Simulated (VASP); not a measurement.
# YSe: formation energy of Se on the Y site, part 3 of 6

Aim: the formation energy and local structure of Se on the Y site in YSe. The start is a cell from a database of measured crystal structures.

VASP 6.6.1, plane waves and PAW; the level of theory is named at each step.

So far. Step 2 (The host at zero pressure): The run ended after 3 ionic steps, 0.001 eV below its first step, once forces and stress met EDIFFG = -0.02. Step 3 (The perfect supercell): The host is treated as a metal, as its relaxation found a gap under 0.3 eV or none, and only the neutral defect is run.

## Step 4: Reference Se

This step: PBEsol; plane waves and PAW (Se) (VASP 6.6.1).

System of this step: Se. Symmetry: P3_121, No. 152, trigonal system. The conventional cell has a = 4.505 Å, b = 4.505 Å, c = 4.979 Å, α = 90.00°, β = 90.00°, γ = 120.00°. Nearest to Se lie 2 Se at 2.38 Å.

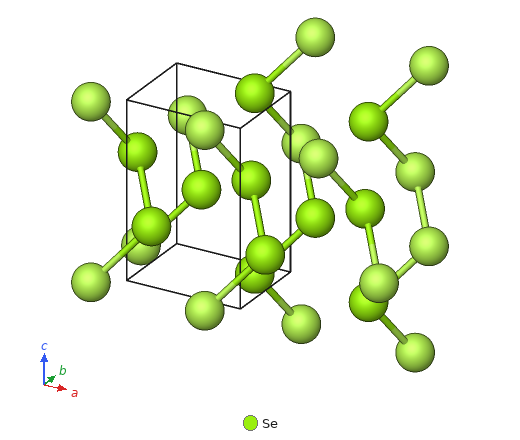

The cell of this step (selenium green). 2×1×1 cells are drawn. Some periodic images of atoms are drawn too.

The reference for Se is its crystal, relaxed at the cutoff of the large cell.

Contents of INCAR:

```
SYSTEM = Se
PREC = Normal
ENCUT = 300
EDIFF = 1E-05
NELM = 120
ISMEAR = 0
SIGMA = 0.1
LREAL = Auto
ALGO = Fast
GGA = PS
NBANDS = 15
LORBIT = 11
LWAVE = .FALSE.
LCHARG = .FALSE.
KPAR = 4
IBRION = 2
NSW = 25
ISIF = 3
EDIFFG = -0.02
POTIM = 0.4
```

Contents of POSCAR:

```
Se
1.0
    4.5048207049      0.0000000000      0.0000000000
   -2.2524103524      3.9012891699      0.0000000000
    0.0000000000      0.0000000000      4.9787963167
Se
3
Direct
    0.2178929800      0.0000000000      0.3333333300
    0.0000000000      0.2178929800      0.6666666700
    0.7821070200      0.7821070200      0.0000000000
```

Contents of KPOINTS:

```
Automatic mesh
0
Gamma
7 7 6
0 0 0
```

The projector-augmented-wave data sets are Se (PBE family, release 64).

Started as:

```console
> mpirun -np 4 vasp_std
```

What it wrote:

```text
[banner, memory and clock lines left out]
running    4 mpi-ranks, on    1 nodes
 distrk:  each k-point on    1 cores,    4 groups
 distr:  one band on    1 cores,    1 groups

 POSCAR found type information on POSCAR Se
 POSCAR found :  1 types and       3 ions
|                                                                             |
|               ----> ADVICE to this user running VASP <----                  |
|                                                                             |
|     You have a (more or less) 'small supercell' and for smaller cells       |
|     it is recommended to use the reciprocal-space projection scheme!        |
|     The real-space optimization is not efficient for small cells and it     |
|     is also less accurate ...                                               |
|     Therefore, set LREAL=.FALSE. in the INCAR file.                         |
|                                                                             |

 [... a notice as in an earlier step ...]

 LDA part: xc-table for (Slater+PW92), standard interpolation
 POSCAR, INCAR and KPOINTS ok, starting setup
 FFT: planning ... GRIDC
 FFT: planning ... GRID_SOFT
 FFT: planning ... GRID
 WAVECAR not read
 entering main loop
       N       E                     dE             d eps       ncg     rms          rms(c)
DAV:   1     0.613584892482E+02    0.61358E+02   -0.52524E+03  1200   0.637E+02
DAV:   2    -0.772800234982E+01   -0.69086E+02   -0.66274E+02  1613   0.136E+02
DAV:   3    -0.115202390360E+02   -0.37922E+01   -0.37810E+01  1410   0.368E+01
DAV:   4    -0.115448072236E+02   -0.24568E-01   -0.24562E-01  1613   0.353E+00
DAV:   5    -0.115450035490E+02   -0.19633E-03   -0.19632E-03  1452   0.298E-01    0.681E+00
RMM:   6    -0.114564767546E+02    0.88527E-01   -0.38551E-02  1200   0.115E+00    0.408E+00
RMM:   7    -0.114231649150E+02    0.33312E-01   -0.78311E-02  1222   0.178E+00    0.202E-01
RMM:   8    -0.114224961943E+02    0.66872E-03   -0.63991E-03  1200   0.551E-01    0.487E-02
RMM:   9    -0.114225660955E+02   -0.69901E-04   -0.52786E-04  1200   0.170E-01    0.362E-02
RMM:  10    -0.114225809828E+02   -0.14887E-04   -0.83494E-05  1187   0.655E-02    0.128E-02
RMM:  11    -0.114225816683E+02   -0.68543E-06   -0.22039E-05   908   0.303E-02
   1 F= -.11422582E+02 E0= -.11422582E+02  d E =-.114226E+02
 curvature:   0.00 expect dE= 0.000E+00 dE for cont linesearch  0.000E+00
 trial: gam= 0.00000 g(F)=  0.449E-02 g(S)=  0.700E-02 ort = 0.000E+00 (trialstep = 0.100E+01)
 search vector abs. value=  0.115E-01
 bond charge predicted
       N       E                     dE             d eps       ncg     rms          rms(c)
DAV:   1    -0.114478606492E+02   -0.25280E-01   -0.53147E-01  1228   0.391E+00    0.511E-01
RMM:   2    -0.114372137248E+02    0.10647E-01   -0.19674E-02  1200   0.815E-01    0.267E-01
RMM:   3    -0.114337345035E+02    0.34792E-02   -0.12897E-02  1200   0.586E-01    0.862E-02
RMM:   4    -0.114338227998E+02   -0.88296E-04   -0.84865E-04  1200   0.198E-01    0.563E-02
RMM:   5    -0.114338424278E+02   -0.19628E-04   -0.14594E-04  1200   0.755E-02    0.247E-02
RMM:   6    -0.114338453834E+02   -0.29556E-05   -0.19496E-05   910   0.299E-02
   2 F= -.11433845E+02 E0= -.11433845E+02  d E =-.112637E-01
[... from here on, the cycles between the ionic steps are left out ...]
   3 F= -.11463797E+02 E0= -.11463797E+02  d E =-.412156E-01
   4 F= -.11490671E+02 E0= -.11490671E+02  d E =-.680895E-01
   5 F= -.11494174E+02 E0= -.11494174E+02  d E =-.350280E-02
   6 F= -.11503655E+02 E0= -.11503655E+02  d E =-.129834E-01
   7 F= -.11518061E+02 E0= -.11518061E+02  d E =-.273899E-01
   8 F= -.11530081E+02 E0= -.11530081E+02  d E =-.394097E-01
   9 F= -.11536756E+02 E0= -.11536756E+02  d E =-.667540E-02
  10 F= -.11543516E+02 E0= -.11543516E+02  d E =-.134353E-01
  11 F= -.11543514E+02 E0= -.11543514E+02  d E =-.134333E-01
  12 F= -.11543526E+02 E0= -.11543526E+02  d E =-.134450E-01
  13 F= -.11544359E+02 E0= -.11544359E+02  d E =-.833019E-03
  14 F= -.11546429E+02 E0= -.11546429E+02  d E =-.290353E-02
  15 F= -.11548648E+02 E0= -.11548648E+02  d E =-.512250E-02
  16 F= -.11548809E+02 E0= -.11548809E+02  d E =-.528268E-02
  17 F= -.11549054E+02 E0= -.11549054E+02  d E =-.245602E-03
  18 F= -.11549136E+02 E0= -.11549136E+02  d E =-.327749E-03
  19 F= -.11549274E+02 E0= -.11549274E+02  d E =-.137622E-03
  20 F= -.11549611E+02 E0= -.11549611E+02  d E =-.475231E-03
 curvature:  -2.13 expect dE=-0.603E-03 dE for cont linesearch -0.188E-03
 ZBRENT: increasing intervall
 opt :   2.7620  next Energy=   -11.550046 (dE=-0.910E-03)
 bond charge predicted
       N       E                     dE             d eps       ncg     rms          rms(c)
DAV:   1    -0.115529188866E+02   -0.33093E-02   -0.18157E-01  1228   0.235E+00    0.279E-01
RMM:   2    -0.115507600041E+02    0.21589E-02   -0.70653E-03  1200   0.520E-01    0.145E-01
RMM:   3    -0.115498797213E+02    0.88028E-03   -0.25886E-03  1200   0.285E-01    0.545E-02
RMM:   4    -0.115498875772E+02   -0.78559E-05   -0.27946E-04  1200   0.108E-01    0.297E-02
RMM:   5    -0.115498915637E+02   -0.39865E-05   -0.25034E-05   942   0.335E-02
  21 F= -.11549892E+02 E0= -.11549892E+02  d E =-.755314E-03
 curvature:  -4.92 expect dE=-0.148E-03 dE for cont linesearch -0.236E-05
 trial: gam=-0.07001 g(F)=  0.588E-05 g(S)=  0.242E-04 ort = 0.279E-04 (trialstep = 0.773E+00)
 search vector abs. value=  0.341E-04
 reached required accuracy - stopping structural energy minimisation
```

Elapsed: 32 s, on 4 MPI ranks of AMD EPYC 7R43, shared host; peak memory 0.49 GiB.

Parts of OUTCAR (step 4):

```text
  LATTYP: Found a hexagonal cell.
 ALAT       =     4.5048207049
 C/A-ratio  =     1.1052152001

 Subroutine GETGRP returns: Found  6 space group operations
 (whereof  2 operations were pure point group operations)

The static configuration has the point symmetry C_2 .
 The point group associated with its full space group is D_3 .

 Found     40 irreducible k-points:

   k-points           NKPTS =     40   k-points in BZ     NKDIM =     40   number of bands    NBANDS=     15

   dimension x,y,z NGX =    20 NGY =   20 NGZ =   24
   dimension x,y,z NGXF=    40 NGYF=   40 NGZF=   48

   ENCUT  =  300.0 eV  22.05 Ry    4.70 a.u.   6.36  6.36  7.03*2*pi/ulx,y,z

   NELECT =      18.0000    total number of electrons

 E-fermi :   4.1844

 k-point     1 :       0.0000    0.0000    0.0000
  band No.  band energies     occupation
    ...
      5       0.3860      2.00000
      6       0.3860      2.00000
      7       1.9237      2.00000
      8       1.9237      2.00000
      9       3.2489      2.00000
     10       5.1990      0.00000
     11       5.1990      0.00000
     12       5.8470      0.00000
     13      10.0529      0.00000
     14      10.0529      0.00000
    ...

 k-point     2 :       0.1429    0.0000    0.0000
  band No.  band energies     occupation
    ...
      5      -0.1479      2.00000
      6       0.2952      2.00000
      7       2.1578      2.00000
      8       2.5863      2.00000
      9       3.1488      2.00000
     10       4.9997      0.00000
     11       5.1700      0.00000
     12       5.8471      0.00000
     13       9.7379      0.00000
     14       9.9828      0.00000
    ...

  Total        0.0003507      0.0003507     -0.0433559      0.0000000      0.0000000      0.0000000
  in kB        0.0078093      0.0078093     -0.9655186      0.0000000      0.0000000      0.0000000
  external PRESSURE =      -0.3166333 kB  Pullay stress =       0.0000000 kB

  energy-cutoff  :      300.00
  volume of cell :       71.94
      direct lattice vectors                 reciprocal lattice vectors
     4.017552827 -0.000000000  0.000000000     0.248907741  0.143706951 -0.000000000
    -2.008776414  3.479302809 -0.000000000     0.000000000  0.287413903 -0.000000000
     0.000000000  0.000000000  5.146877698    -0.000000000  0.000000000  0.194292551

 POSITION                                       TOTAL-FORCE (eV/Angst)
 -----------------------------------------------------------------------------------
      1.00554     -0.00000      1.71563         0.007128     -0.000000      0.000000
      3.51478      0.87082      3.43125        -0.003564      0.006173     -0.000000
      1.50601      2.60848     -0.00000        -0.003564     -0.006173      0.000000
 -----------------------------------------------------------------------------------
    total drift:                                0.000002     -0.000005      0.000000

  FREE ENERGIE OF THE ION-ELECTRON SYSTEM (eV)
  ---------------------------------------------------
  free  energy   TOTEN  =       -11.5498915637 eV

  energy  without entropy=      -11.5498915637  energy(sigma->0) =      -11.54989156

 total charge
# of ion       s       p       d       tot
------------------------------------------
    1        1.526   2.127   0.057   3.710
    2        1.526   2.127   0.057   3.710
    3        1.526   2.127   0.057   3.710
--------------------------------------------------
tot          4.579   6.382   0.171  11.131

[... 1 part as in an earlier step ...]

[... 7 further parts left out ...]
```

CONTCAR:

```
Se
   1.00000000000000
     4.0175528271658179   -0.0000000000059703    0.0000000000000000
    -2.0087764135434885    3.4793028093488729   -0.0000000000000001
     0.0000000000000000    0.0000000000000000    5.1468776978856132
  Se
     3
Direct
     0.2502858240630764    0.0000000000000167    0.3333333300000021
     0.9999999999999972    0.2502858240630378    0.6666666699999979
     0.7497141759369261    0.7497141759369452    0.0000000000000000
```

The gap is read on the k-mesh alone, so it is an upper bound where the band edges lie off the mesh. After so large a change of volume the plane waves of the start cell no longer fit, so the final stress carries a basis-set error. The run keeps the 6 symmetry operations of its start, so it cannot find a distortion of lower symmetry.

The steps of the relaxation:

```tsv
step	energy less that of the first step (eV)	largest force (eV/Å)	pressure (GPa)	volume (Å³)
1	0.0000	0.1970	-0.69	87.50
2	-0.0113	0.2192	-0.54	86.23
3	-0.0412	0.3040	0.13	82.49
4	-0.0681	0.4987	2.36	75.29
5	-0.0716	0.4769	2.30	75.07
6	-0.0811	0.4110	2.13	74.42
7	-0.0955	0.2954	2.01	73.13
8	-0.1075	0.1190	1.97	70.55
9	-0.1142	0.0677	1.34	71.23
10	-0.1209	0.0544	0.00	72.85
11	-0.1209	0.0648	-0.17	73.00
12	-0.1209	0.0618	-0.14	72.96
13	-0.1218	0.0519	-0.13	72.94
14	-0.1238	0.0243	-0.09	72.90
15	-0.1261	0.0279	0.00	72.80
16	-0.1262	0.0472	0.02	72.77
17	-0.1265	0.0265	-0.12	72.78
18	-0.1266	0.0055	-0.27	72.80
19	-0.1267	0.0066	-0.24	72.72
20	-0.1270	0.0071	-0.19	72.46
21	-0.1273	0.0071	-0.03	71.94
```

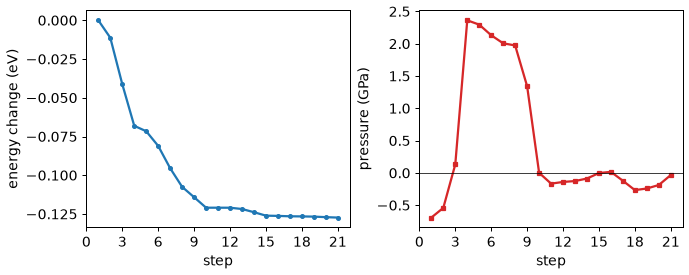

Energy and pressure along the relaxation.

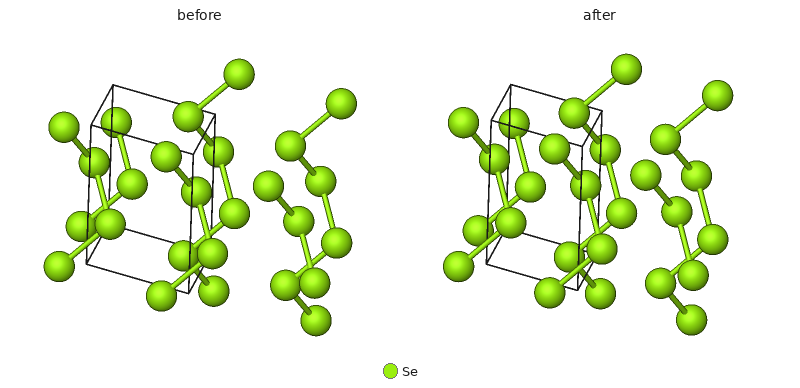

Before and after, at one scale.

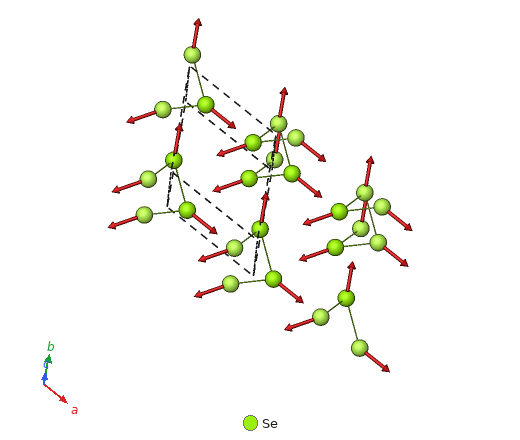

Displacements in the relaxation, exaggerated, measured against the changing cell; the longest in the cell stands for 0.13 Å. 2×1×1 cells are drawn. Some periodic images of atoms are drawn too.

```tsv
conventional cell, symmetrised	before	after	change
a (Å)	4.505	4.018	-10.8 %
b (Å)	4.505	4.018	-10.8 %
c (Å)	4.979	5.147	+3.4 %
volume (Å³/atom)	29.17	23.98	-17.8 %
```

The atoms that moved most (Å, as changes of fractional coordinates times the final cell):

```tsv
atom	dx	dy	dz	length
Se3	-0.065	-0.113	0.000	0.130
Se1	0.130	0.000	0.000	0.130
Se2	-0.065	0.113	0.000	0.130
```

Final coordinates:

```cif
data_structure
_symmetry_space_group_name_H-M 'P 1'
_symmetry_Int_Tables_number 1
_cell_length_a 4.0176
_cell_length_b 4.0176
_cell_length_c 5.1469
_cell_angle_alpha 90.000
_cell_angle_beta 90.000
_cell_angle_gamma 120.000
_cell_volume 71.94
loop_
_atom_site_label
_atom_site_type_symbol
_atom_site_fract_x
_atom_site_fract_y
_atom_site_fract_z
_atom_site_occupancy
Se1 Se 0.25029 0.00000 0.33333 1
Se2 Se 0.00000 0.25029 0.66667 1
Se3 Se 0.74971 0.74971 0.00000 1
```

This step gave:

| Property | Result |
| --- | --- |
| electronic cycles | 108 |
| electrons | 18 |
| free energy (TOTEN) | -11.55 eV |
| Fermi energy | 4.184 eV |
| metallic | no |
| gap on the k-mesh | 0.8807 eV |
| least direct gap on the k-mesh | 1.069 eV |

The run ended after 21 ionic steps, 0.127 eV below its first step, once forces and stress met EDIFFG = -0.02.

Energy at zero smearing: -11.54989 eV.

[end of part 3 of 6]

[Lines on the potential files, build, host, timing and source positions are cut from VASP's logs without a mark.]

[Logs are printed without paths, hosts, clocks, repeated set-up lines and the standing remarks that a program may print on its own settings, such as how far it seeks lower states.]

[Hosts, paths, dates, database ids (printed as entryN), source tags and the programs' standing remarks are cut or masked in the printed files.]

[Runs that stopped without an error message from VASP are left out.]

[In band tables of VASP the shares of atoms and orbitals are scaled to a sum of 1 inside the atoms' spheres.]
